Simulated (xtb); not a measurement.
**GFN2-xTB run of AgH (SMILES [AgH])**

Aim: an optimisation with harmonic vibrations of AgH. 

The calculation is run with xtb 6.7.1.

3 further runs of the same task are left out: 3 set aside as unsound or not needed.

**Measured values to compare with.**

From Huber and Herzberg, Constants of Diatomic Molecules, for the gas: harmonic wavenumber 1759.9 cm⁻¹.

How close the calculation comes is told below.

## 1. Starting point

The species is AgH (2 atoms), meant as a singlet with charge 0. As SMILES, `[AgH]`. The bond length is the measured one. The run starts from this shape.

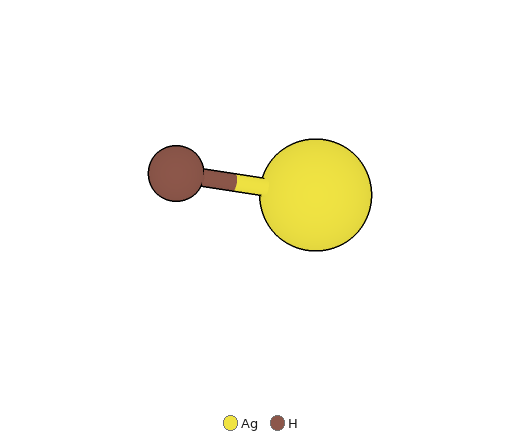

Viewed from a chosen angle; silver yellow, hydrogen brown.

## 2. An optimisation with harmonic vibrations at GFN2-xTB

start.xyz reads:

```xyz
2
AgH
Ag     0.00000     0.00000     0.00000
H      0.00000     0.00000     1.61810
```

Started as:

```
$ xtb --ohess vtight --uhf 0 -- start.xyz > xtb.out
```

Output:

```text
* xtb version 6.7.1
[...]
          :  # basis functions                  11          :
[...]
          :  # electrons                        12          :
[...]
          :  Hamiltonian                  GFN2-xTB          :
[...]
          :  net charge                          0          :
          :  unpaired electrons                  0          :
[...]
   *** convergence criteria satisfied after 9 iterations ***
[...]
   *** GEOMETRY OPTIMIZATION CONVERGED AFTER 6 ITERATIONS ***
[...]
   *** convergence criteria satisfied after 3 iterations ***
[...]
         ::                     SUMMARY                     ::
         :::::::::::::::::::::::::::::::::::::::::::::::::::::
         :: total energy              -4.410124523521 Eh    ::
         :: gradient norm              0.000000360887 Eh/a0 ::
         :: HOMO-LUMO gap              4.780640208260 eV    ::
         ::.................................................::
         :: SCC energy                -4.415873463410 Eh    ::
         :: -> isotropic ES            0.001244697666 Eh    ::
         :: -> anisotropic ES          0.004257385322 Eh    ::
         :: -> anisotropic XC         -0.026088916194 Eh    ::
         :: -> dispersion             -0.000323172081 Eh    ::
         :: repulsion energy           0.005748939889 Eh    ::
         :: add. restraining           0.000000000000 Eh    ::
         :: total charge               0.000000000000 e     ::
         :::::::::::::::::::::::::::::::::::::::::::::::::::::
[...]
         6        2.0000           -0.3621589              -9.8548 (HOMO)
         7                         -0.1864736              -5.0742 (LUMO)
[...]
     #   Z          covCN         q      C6AA      α(0)
     1  47 Ag       0.931     0.080   258.083    33.286
     2   1 H        0.931    -0.080     4.919     3.468
[...]
     #   Z sym  total        # sym  WBO       # sym  WBO       # sym  WBO
 ---------------------------------------------------------------------------
     1  47 Ag   0.994 --     2 H    0.994
     2   1 H    0.994 --     1 Ag   0.994
 ---------------------------------------------------------------------------
[...]
molecular dipole:
                 x           y           z       tot (Debye)
 q only:       -0.000      -0.000      -0.233
   full:       -0.000      -0.000      -1.900       4.828
molecular quadrupole (traceless):
[...]
         ::                  THERMODYNAMIC                  ::
         :::::::::::::::::::::::::::::::::::::::::::::::::::::
         :: total free energy          -4.426596697588 Eh   ::
         ::.................................................::
         :: total energy               -4.410124523521 Eh   ::
         :: zero point energy           0.003330200168 Eh   ::
         :: G(RRHO) w/o ZPVE           -0.019802374236 Eh   ::
         :: G(RRHO) contrib.           -0.016472174067 Eh   ::
         :::::::::::::::::::::::::::::::::::::::::::::::::::::
[...]
          | TOTAL ENERGY               -4.410124523521 Eh   |
          | TOTAL ENTHALPY             -4.403483825023 Eh   |
          | TOTAL FREE ENERGY          -4.426596697588 Eh   |
          | GRADIENT NORM               0.000000360740 Eh/α |
[...]
```

Standard error:

```text
normal termination of xtb
```

It also wrote vibspectrum:

```text
$vibrational spectrum
#  mode     symmetry     wave number   IR intensity    selection rules
#                         cm**(-1)      (km*mol⁻¹)        IR
     1                       0.00         0.00000          -
     2                       0.00         0.00000          -
     3                       0.00         0.00000          -
     4                       0.00         0.00000          -
     5                       0.00         0.00000          -
     6        a           1461.79        90.19747         YES
$end
```

It also wrote xtbopt.xyz:

```text
2
 energy: -4.410124523521 gnorm: 0.000000360887 xtb: 6.7.1
Ag           0.00000014219953        0.00000007109884        0.04073705929630
H            0.00000550604978        0.00000275298885        1.57736294069137
```

Wall time 0.038 s (1 thread of Intel Xeon Platinum 8375C at 2.90GHz (Ice Lake), shared host).

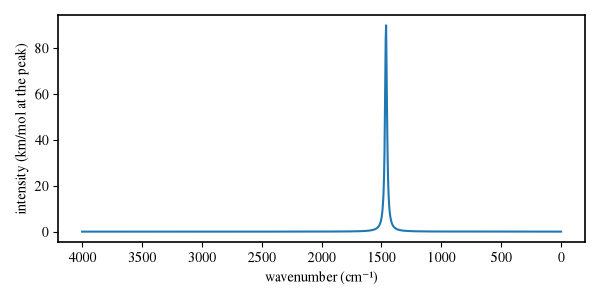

Harmonic infrared spectrum, unscaled, lines broadened by 10 cm⁻¹.

## 3. Summary of results

At GFN2-xTB:

| quantity | value |
| --- | --- |
| total energy at the end | -4.41012 Eh |
| dipole moment | 4.83 D |
| HOMO energy | -9.85 eV |
| LUMO energy | -5.07 eV |
| HOMO–LUMO gap | 4.78 eV |
| bond length | 1.537 Å |
| dispersion energy | -0.85 kJ/mol |
| mean polarisability (D4 model) | 36.8 bohr³ |
| harmonic wavenumber | 1462 cm⁻¹ |
| zero-point energy | 8.7 kJ/mol |

In words: At the final geometry: Bond lengths: Ag1–H2 1.537 Å. The one mode is real, so the shape is a minimum at this level. Experiment gives 1760 cm⁻¹ for the harmonic wavenumber (Huber and Herzberg, Constants of Diatomic Molecules), so the computed value is 298 cm⁻¹ (17 %) too low.
